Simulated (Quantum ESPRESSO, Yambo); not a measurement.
# Ta2O5 (Pmmm): Bethe-Salpeter spectra with Yambo, part 3 of 3

Aim: the absorption spectrum of Ta2O5 (Pmmm) with electron-hole interaction, and what each part of the kernel does.

Quantum ESPRESSO 7.5 and Yambo 5.3.0; PBE and many-body steps on it, plane waves. Known limits of the many-body steps: not at the basis limit; no spin-orbit coupling; coarse k mesh; bindings not settled in the k mesh.

So far. Step 11 (Finite momentum (q 3)): The lowest state lies at 1.196 eV.

### Step 12. RPA with local fields (no direct term)

Level of this step: Bethe-Salpeter equation on PBE with a scissors shift, plane waves, norm-conserving pseudopotentials (Yambo).

bse10.in

```
optics
bss
bse
em1s
dipoles
rim_cut
RandQpts= 1000000
RandGvec= 1 RL
Chimod= "HARTREE"
BSKmod= "HARTREE"
BSEmod= "resonant"
BSSmod= "h"
BSENGexx= 30 Ry
BSENGBlk= 6 Ry
% BSEQptR
 1 | 1 |
%
% BSEBands
 17 | 34 |
%
% BEnRange
 0 | 7 | eV
%
% BDmRange
 0.1 | 0.1 | eV
%
BEnSteps= 141
% BLongDir
 1 | 0 | 0 |
%
% BndsRnXs
 1 | 56 |
%
NGsBlkXs= 6 Ry
% LongDrXs
 1 | 1 | 1 |
%
% KfnQP_E
 1.118 | 1.0 | 1.0 |
%
BSHayTrs= -0.02
```

Launch:

```
$ OMP_NUM_THREADS=1 mpirun -n 4 yambo -F bse10.in -J bse10,bse3_W -C bse10 > bse10.log
```

The log of the run:

```text
 Yambo, version 5.3.0

 [02] CORE Variables Setup
 =========================

  [... cell, symmetries and grids as in the set-up ...]

  [02.05] Energies & Occupations
  ==============================

  [X] === General ===
  [X] Electronic Temperature                        :  0.000000  0.000000 [eV K]
  [X] Bosonic    Temperature                        :  0.000000  0.000000 [eV K]
  [X] Finite Temperature mode                       : no
  [X] El. density                                   :  0.62861E+24 [cm-3]
[...]
[08.02] BSE solver(s) @q1
  =========================

  [08.03] Haydock Solver in the optics basis @q1 using the hermitian scheme
  =========================================================================

  Accuracy (requested)      : -0.020000 [o/o]

  [WARNING] [EPS_extend] Possible inaccuracy in the EPS prolungation

  [WARNING] [EPS_extend] Possible inaccuracy in the EPS prolungation

  [WARNING] [EPS_extend] Possible inaccuracy in the EPS prolungation

[...]
[WARNING] [EPS_extend] Possible inaccuracy in the EPS prolungation

  [WARNING] [EPS_extend] Possible inaccuracy in the EPS prolungation
  Iterations                :  104

 [11] Game Over & Game summary
```

This step gave:

| Quantity | Value |
| --- | --- |
| transitions in the window | 2304 |
| direct gap of the transition levels | 1.518 eV |

The ε₂ has structure finer than the step of the table below, so its rows give means over 0.5 eV, whole bins alone (the curve runs from 0 to 7 eV). Peaks (eV: height): BSE 4.85: 7.10, 5.80: 4.76, 6.85: 13.2; no electron-hole interaction 4.85: 7.68, 5.85: 5.19, 6.80: 14.2.

Field along x; broadening 0.1 eV; transition window only. Limits: finite bands, cutoff and mesh; no spin-orbit coupling; coarse k mesh. ε₂ against photon energy; means over each step:

| photon energy (eV) | BSE | no electron-hole interaction |
| --- | --- | --- |
| 0.5 | 0.0361 | 0.0377 |
| 1.0 | 0.0480 | 0.0501 |
| 1.5 | 0.0743 | 0.0772 |
| 2.0 | 0.289 | 0.291 |
| 2.5 | 0.751 | 0.767 |
| 3.0 | 0.555 | 0.568 |
| 3.5 | 1.04 | 1.09 |
| 4.0 | 2.87 | 3.19 |
| 4.5 | 4.04 | 4.62 |
| 5.0 | 5.07 | 5.29 |
| 5.5 | 3.29 | 3.54 |
| 6.0 | 3.96 | 4.28 |
| 6.5 | 5.94 | 7.14 |

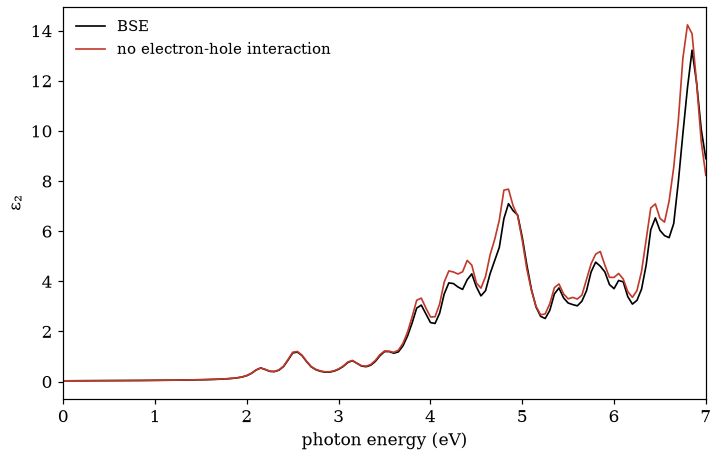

ε₂, plotted against photon energy.

### Step 13. Bands beyond the database

bse11.in

```
optics
bss
bse
em1s
dipoles
rim_cut
RandQpts= 1000000
RandGvec= 1 RL
Chimod= "HARTREE"
BSKmod= "SEX"
BSEmod= "resonant"
BSSmod= "d"
BSENGexx= 30 Ry
BSENGBlk= 6 Ry
% BSEQptR
 1 | 1 |
%
% BSEBands
 28 | 109 |
%
% BEnRange
 0 | 5 | eV
%
% BDmRange
 0.1 | 0.1 | eV
%
BEnSteps= 101
% BLongDir
 1 | 0 | 0 |
%
% BndsRnXs
 1 | 56 |
%
NGsBlkXs= 6 Ry
% LongDrXs
 1 | 1 | 1 |
%
% KfnQP_E
 1.118 | 1.0 | 1.0 |
%
WRbsWF
```

Launch:

```
$ OMP_NUM_THREADS=1 mpirun -n 4 yambo -F bse11.in -J bse11,bse3_W -C bse11 > bse11.log
```

The log of the run:

```text
 Yambo, version 5.3.0

 [02] CORE Variables Setup
 =========================

  [... cell, symmetries and grids as in the set-up ...]

  [02.05] Energies & Occupations
  ==============================

  [X] === General ===
  [X] Electronic Temperature                        :  0.000000  0.000000 [eV K]
  [X] Bosonic    Temperature                        :  0.000000  0.000000 [eV K]
  [X] Finite Temperature mode                       : no
  [X] El. density                                   :  0.62861E+24 [cm-3]
  [X] Fermi Level                                   :  9.172840 [eV]

  [X] === Gaps and Widths ===
  [X] Conduction Band Min                           :  0.222182 [eV]
  [X] Valence Band Max                              :  0.000000 [eV]
  [X] Filled Bands                                  :  28
  [X] Empty Bands                                   :   29   89
  [X] Direct Gap                                    :  0.400134 [eV]
  [X] Direct Gap localized at k                     :  17
  [X] Indirect Gap                                  :  0.222182 [eV]
  [X] Indirect Gap between kpts                     :  18  13
  [X] Last valence band width                       :  1.349068 [eV]
  [X] 1st conduction band width                     :  1.212872 [eV]

 [03] Transferred momenta grid and indexing
 ==========================================

 IBZ Q-points                                      :  18
 BZ  Q-points                                      :   32

 K/Q-points units:
 rlu = crystal or reduced units; cc = cartesian coordinates; iku = interal k-units

 Q [ 1]         [rlu]:  0.000000  0.000000  0.000000
 Q [ 2]         [rlu]:  0.000000  0.000000 -0.500000
 Q [ 3]         [rlu]:  0.000000  0.250000  0.000000
[...]
[K+QP] Indirect Gap                               :  1.340182 [eV]
  [K+QP] Indirect Gap between kpts                  :  18  13
  [K+QP] Last valence band width                    :  1.349068 [eV]
  [K+QP] 1st conduction band width                  :  1.212872 [eV]

  [coarse-grid] Minimum Bare Gap        [ev]:  0.222182
  [coarse-grid] Minimum Gap Correction  [ev]:  1.118000

  Eqp @ K [ 1]
  -70.26544 -67.54702 -36.79634 -36.52491 -36.42435 -34.42114 -34.33573 -33.99929
  -19.42004 -18.81297 -18.64503 -17.25811 -16.91281  -7.32578  -6.23728  -4.10296
  -3.934873 -3.887105 -3.512682 -2.943129 -2.857380 -2.450227 -2.273842 -1.979974
[...]
Eqp @ K [ 2]
[...]
Eqp @ K [ 3]
[...]
Eqp @ K [ 8]
[...]
Eqp @ K [ 9]
[...]
[... 49 further rows ...]
   12.95520  13.29152  13.85649  14.25685  15.73464  17.00973  17.39317  17.46707
   17.82553  18.10858  19.06649  19.92441  20.44649  20.78210  21.03278  22.58503

 [06] Dipoles
 ============

  [06.01] Setup: observables and procedures
  =========================================

  [RD./bse3_W//ndb.dipoles]-------------------------------------------------------
   Brillouin Zone Q/K grids (IBZ/BZ)                :   18   32   18   32
   RL vectors                                       :   7763 [WF]
   Electronic Temperature                           :  0.000000 [K]
   Bosonic    Temperature                           :  0.000000 [K]
   DIP band range                                   :    1   56
   DIP band range limits                            :  28  29
   DIP e/h energy range                             : -1.000000 -1.000000 [eV]
   RL vectors in the sum                            :   7763
   [r,Vnl] included                                 : yes
   Bands ordered                                    : yes
   Direct v evaluation                              : no
   Approach used                                    : G-space v
   Dipoles computed                                 : R V P [G-space]
   Wavefunctions                                    : Perdew, Burke & Ernzerhof(X)+Perdew, Burke & Ernzerhof(C)
```

The run stopped with an error.

The fault put into this input: bands beyond the database.

### Step 14. Empty states on the mesh, 4×4×4 mesh, 43 bands

This step: Quantum ESPRESSO 7.5; DFT, PBE, plane waves, norm-conserving pseudopotentials.

pw.in

```
&control
  calculation = 'nscf'
  prefix = 'x'
  outdir = 'o'
  pseudo_dir = 'pseudo'
/
&system
  ibrav = 0
  nat = 7
  ntyp = 2
  ecutwfc = 72.0
  nbnd = 43
  force_symmorphic = .true.
/
&electrons
  conv_thr = 1e-9
  electron_maxstep = 80
  diago_full_acc = .true.
  diago_thr_init = 5e-6
/
ATOMIC_SPECIES
  Ta 180.95 Ta.upf
  O 15.999 O.upf
CELL_PARAMETERS angstrom
  3.6770000000 0.0000000000 0.0000000000
  0.0000000000 3.8970000000 0.0000000000
  0.0000000000 0.0000000000 6.2170000000
ATOMIC_POSITIONS crystal
  Ta 0.5000000000 0.0000000000 0.5000000000
  Ta 0.0000000000 0.0000000000 0.0000000000
  O 0.0000000000 0.0000000000 0.3190000000
  O 0.0000000000 0.0000000000 0.6810000000
  O 0.5000000000 0.5000000000 0.5000000000
  O 0.5000000000 0.0000000000 0.0000000000
  O 0.0000000000 0.5000000000 0.0000000000
K_POINTS automatic
  4 4 4 0 0 0
```

Launch:

```
$ OMP_NUM_THREADS=1 mpirun -n 4 pw.x -nk 4 -in pw.in > pw.out
```

The log of the run:

```text
[banner, memory and clock lines left out]
Program PWSCF v.7.5 starts

     Atomic positions and unit cell read from directory:
     o/x.save/

     Message from routine setup:
     using ibrav=0 with symmetry is DISCOURAGED, use correct ibrav instead

     G-vector sticks info

     bravais-lattice index     =            0
     lattice parameter (alat)  =       6.9485  a.u.
     unit-cell volume          =     601.1758 (a.u.)^3
     number of atoms/cell      =            7
     number of atomic types    =            2
     number of electrons       =        56.00
[...]
19.7466  20.7418  23.1713

          k = 0.0000 0.0000 0.1479 (  6200 PWs)   bands (ev):

[...]
20.5456  20.8686  22.8318

          k = 0.0000 0.0000-0.2957 (  6188 PWs)   bands (ev):

[...]
7.0858   7.9116   8.2779   8.5140   9.9685  10.4234  10.5996  11.5807
    12.1961  12.4959  14.8154  15.1023  15.7879  16.1833  17.2385  18.6432
    21.1215  21.1887  22.7503

          k = 0.0000 0.2359 0.0000 (  6216 PWs)   bands (ev):

     [... further k-points ...]

     highest occupied, lowest unoccupied level (ev):     9.1728    9.3950

     XML data file, pseudopotentials, collected wavefunctions
```

It took 9.6 s on 4 MPI ranks; peak memory 0.34 GiB.

Numbers from this step:

```yaml
gap: 0.2222 eV
k_of_the_valence_top: -0.5, -0.5, -0.5
k_of_the_conduction_bottom: -0.5, 0, 0
least_direct_gap: 0.4001 eV
k_points_computed: 27
lowest_point_of_the_top_converged_band_above_the_valence_top: 11.93 eV
```

On this mesh the gap is 0.222 eV.

### Step 15. Conversion and set-up

This step: Yambo 5.3.0; conversion and set-up on PBE, plane waves, norm-conserving pseudopotentials.

Launch:

```
$ (cd o/x.save; p2y > p2y.log; mv SAVE ../..); yambo > setup.log
```

The log of the run:

```text
 Yambo, version 5.3.0

 [02] CORE Variables Setup
 =========================

  [02.01] Unit cells
  ==================

  Cell kind             :  Unknown
  Atoms in the cell     :  Ta  O
  number of Ta atoms    :  2
  number of O  atoms    :   5

  List of atomic masses
  Mass of Ta    :  180.9500
  Mass of O     :  15.99900

  List of atomic coordinates    : [cc]
  Ta1       :  3.474261  0.000000  5.874214  order 1
  Ta2       :  0.000000  0.000000  0.000000  order 2
  O1       :  0.000000  0.000000  3.747748  order 3
  O2       :  0.000000  0.000000  8.000679  order 4
[...]
K/Q-points units:
 rlu = crystal or reduced units; cc = cartesian coordinates; iku = interal k-units

 Q [ 1]         [rlu]:  0.000000  0.000000  0.000000
 Q [ 2]         [rlu]:  0.000000  0.000000  0.250000
 Q [ 3]         [rlu]:  0.000000  0.000000 -0.500000
[...]
Q [ 8]         [rlu]:  0.000000 -0.500000  0.250000
 Q [ 9]         [rlu]:  0.000000 -0.500000 -0.500000
 Q [10]         [rlu]:  0.250000  0.000000  0.000000
     [... 15 further rows ...]
 Q [26]         [rlu]: -0.500000 -0.500000  0.250000
 Q [27]         [rlu]: -0.500000 -0.500000 -0.500000

  [03.01] X indexes
  =================

   [03.01.01] Sigma indexes
   ========================

 [06] Game Over & Game summary
```

### Step 16. k mesh (4×4×4)

This step: Bethe-Salpeter equation on PBE with a scissors shift, plane waves, norm-conserving pseudopotentials.

bse13.in

```
optics
bss
bse
em1s
dipoles
rim_cut
RandQpts= 1000000
RandGvec= 1 RL
Chimod= "HARTREE"
BSKmod= "SEX"
BSEmod= "resonant"
BSSmod= "h"
BSENGexx= 30 Ry
BSENGBlk= 4 Ry
% BSEQptR
 1 | 1 |
%
% BSEBands
 23 | 31 |
%
% BEnRange
 0 | 5 | eV
%
% BDmRange
 0.1 | 0.1 | eV
%
BEnSteps= 101
% BLongDir
 1 | 0 | 0 |
%
% BndsRnXs
 1 | 43 |
%
NGsBlkXs= 4 Ry
% LongDrXs
 1 | 1 | 1 |
%
% KfnQP_E
 1.118 | 1.0 | 1.0 |
%
BSHayTrs= -0.02
```

Launch:

```
$ OMP_NUM_THREADS=1 mpirun -n 4 yambo -F bse13.in -J bse13 -C bse13 > bse13.log
```

The log of the run:

```text
 Yambo, version 5.3.0

 [02] CORE Variables Setup
 =========================

  [... cell, symmetries and grids as in the set-up ...]

  [02.05] Energies & Occupations
  ==============================

  [X] === General ===
  [X] Electronic Temperature                        :  0.000000  0.000000 [eV K]
  [X] Bosonic    Temperature                        :  0.000000  0.000000 [eV K]
  [X] Finite Temperature mode                       : no
  [X] El. density                                   :  0.62861E+24 [cm-3]
[...]
[08.01.06] BSE solver(s) @q1
   ============================

   [08.01.07] Haydock Solver in the optics basis @q1 using the hermitian scheme
   ============================================================================

   Accuracy (requested)      : -0.020000 [o/o]

   [WARNING] [EPS_extend] Possible inaccuracy in the EPS prolungation

   [WARNING] [EPS_extend] Possible inaccuracy in the EPS prolungation

   [WARNING] [EPS_extend] Possible inaccuracy in the EPS prolungation

   [WARNING] [EPS_extend] Possible inaccuracy in the EPS prolungation

   [WARNING] [EPS_extend] Possible inaccuracy in the EPS prolungation
   Iterations                :   59

 [11] Game Over & Game summary
```

This step gave:

- transitions in the window: 1152
- direct gap of the transition levels: 1.518 eV

The ε₂ has structure finer than the step of the table below, so its rows give means over 0.5 eV, whole bins alone (the curve runs from 0 to 5 eV). Peaks (eV: height): BSE 2.15: 1.13, 3.45: 5.25, 3.75: 3.75, 4.45: 4.77; no electron-hole interaction 2.55: 1.04, 4.20: 3.94, 4.80: 4.42.

Field along x; broadening 0.1 eV; transition window only. Limits: finite bands, cutoff and mesh; no spin-orbit coupling; coarse k mesh; exciton not shown settled in the k mesh. The ε₂ by photon energy; means over each step:

| photon energy (eV) | BSE | no electron-hole interaction |
| --- | --- | --- |
| 0.5 | 0.0257 | 0.0175 |
| 1.0 | 0.0413 | 0.0248 |
| 1.5 | 0.117 | 0.0416 |
| 2.0 | 0.668 | 0.164 |
| 2.5 | 0.599 | 0.620 |
| 3.0 | 0.895 | 0.498 |
| 3.5 | 3.32 | 0.713 |
| 4.0 | 2.16 | 2.84 |
| 4.5 | 3.02 | 2.57 |

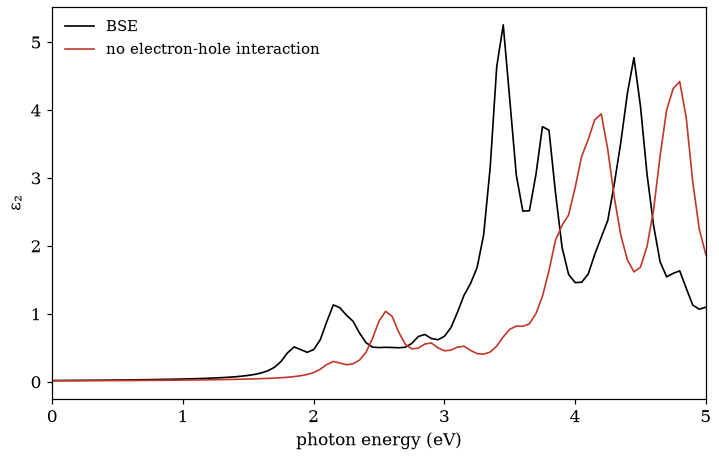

ε₂, plotted against photon energy.

The window of bands is narrower than in the first exciton run, so this row is not like for like with it.

### Step 17. The runs together

| run | mesh | transitions | broadening (eV) | direct gap (eV) | lowest state (eV) | binding (eV) | mesh cell's term (eV) | tallest peak (eV) | height |
| --- | --- | --- | --- | --- | --- | --- | --- | --- | --- |
| excitons | 4×4×2 | 2304 | 0.1 | 1.518 | 1.197 | 0.321 | 0.383 | 6.10 | 16.1 |
| levels from G0W0 | 4×4×2 | 1120 | 0.1 | 1.518 | 1.199 | 0.320 | 0.383 | 4.65 | 8.40 |
| triplet (no exchange term) | 4×4×2 | 1120 | 0.1 | 1.518 | 1.196 | 0.322 | 0.383 | - | - |
| field along z | 4×4×2 | 2304 | 0.1 | 1.518 | - | - | - | 4.55 | 11.3 |
| beyond Tamm-Dancoff | 4×4×2 | 1120 | 0.1 | 1.518 | 1.197 | 0.321 | 0.383 | 4.30 | 10.2 |
| finite momentum (q 2) | 4×4×2 | 480 | 0.1 | - | 1.196 | - | - | 4.25 | 1.47 |
| finite momentum (q 3) | 4×4×2 | 480 | 0.1 | - | 1.196 | - | - | 4.60 | 8.24 |
| RPA with local fields (no direct term) | 4×4×2 | 2304 | 0.1 | 1.518 | - | - | - | 6.85 | 13.2 |
| k mesh (4×4×4) | 4×4×4 | 1152 | 0.1 | 1.518 | - | - | - | 3.45 | 5.25 |

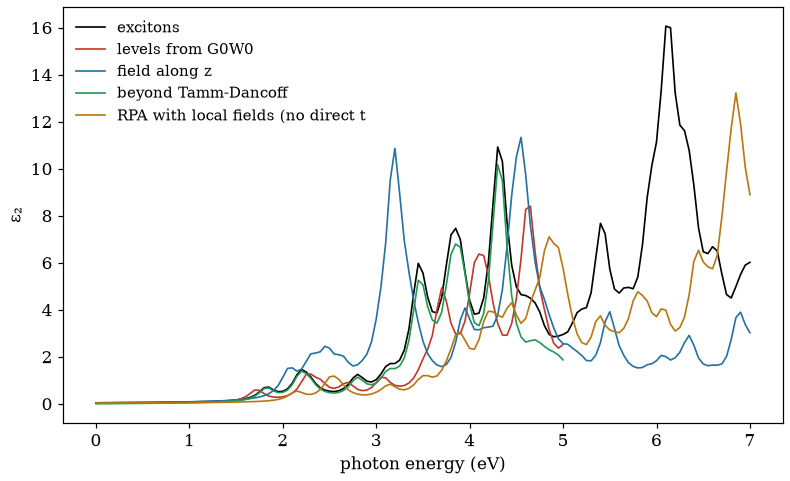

The spectra of the runs.

### Step 18. Summary of results

| Property | Result |
| --- | --- |
| excitons | lowest state 1.197 eV (not settled in the k mesh) |
| levels from G0W0 | lowest state 1.199 eV (not settled in the k mesh) |
| triplet (no exchange term) | lowest state 1.196 eV (not settled in the k mesh) |
| field along z | tallest peak 4.5 eV |
| beyond Tamm-Dancoff | lowest state 1.197 eV (not settled in the k mesh) |
| finite momentum (q 2) | lowest state 1.196 eV (not settled in the k mesh) |
| finite momentum (q 3) | lowest state 1.196 eV (not settled in the k mesh) |
| RPA with local fields (no direct term) | tallest peak 6.8 eV |
| k mesh (4×4×4) | tallest peak 3.5 eV |

**Reading.** On the 4×4×2 mesh the lowest exciton lies at 1.197 eV, 0.321 eV below the direct gap; one cell of the mesh carries a screened Coulomb term of 0.38 eV by a cubic estimate, rough for this lattice, so this binding is not shown settled. That state is dark or weak; the first strong one lies at 1.824 eV. Bindings below are those of the lowest state. Levels from G0W0, against «excitons (4×4×2)»: the lowest state stays within 0.01 eV (keys changed: BSEBands, KfnQP_E, BEnRange, BEnSteps and the band window). Triplet (no exchange term), against «excitons (4×4×2)»: the lowest state stays within 0.01 eV (keys changed: BSEBands, BSENGexx, BEnRange, BEnSteps and the band window). Triplets are dark. Field along z, against «excitons (4×4×2)»: the tallest peak goes from 6.10 eV to 4.55 eV (keys changed: BSSmod, BSHayTrs and BLongDir). Beyond Tamm-Dancoff, against «excitons (4×4×2)»: the lowest state stays within 0.01 eV (keys changed: BSEBands, BSEmod, BEnRange, BEnSteps and the band window). Finite momentum (q 2), against «excitons (4×4×2)»: the lowest state stays within 0.01 eV (keys changed: BSEBands, BSEQptR, BEnRange, BEnSteps and the band window). Finite momentum (q 3), against «excitons (4×4×2)»: the lowest state stays within 0.01 eV (keys changed: BSEBands, BSEQptR, BEnRange, BEnSteps and the band window). RPA with local fields (no direct term), against «excitons (4×4×2)»: the tallest peak goes from 6.10 eV to 6.85 eV (keys changed: BSKmod, BSSmod and BSHayTrs). k mesh (4×4×4), against «excitons (4×4×2)»: the tallest peak goes from 6.10 eV to 3.45 eV (keys changed: BndsRnXs, NGsBlkXs, BSEBands, BSENGBlk, BSSmod, BSHayTrs, BEnRange, BEnSteps, the mesh and the band window). A rigid shift treats all transitions alike. In the G0W0 table the openings from the upper filled bands to the empty bands at the same k run from +0.91 to +2.13 eV (median +1.50), where the shift is +1.12 eV, so peaks stand off by such differences. Lines within a few meV of each other can be one level split by numerical noise, or distinct levels. Screening is static and electronic alone, and only transitions inside the band window count. The 4×4×2 mesh is coarse for this cell, which bears on the long-range parts of exchange and screening. The many-body steps are scalar-relativistic: spin-orbit coupling is not in them.

[Paths, hosts, dates, memory and timing lines, banners, echoed tables and standing remarks are left out of the program output.]

[Logs are printed without paths, hosts, clocks, repeated set-up lines and the standing remarks that a program may print on its own settings, such as how far it seeks lower states.]

[Runs of the session that timed out or met a known fault of the program may be left out.]

[Hosts, paths, dates, database ids (printed as entryN), source tags and the programs' standing remarks are cut or masked in the printed files.]
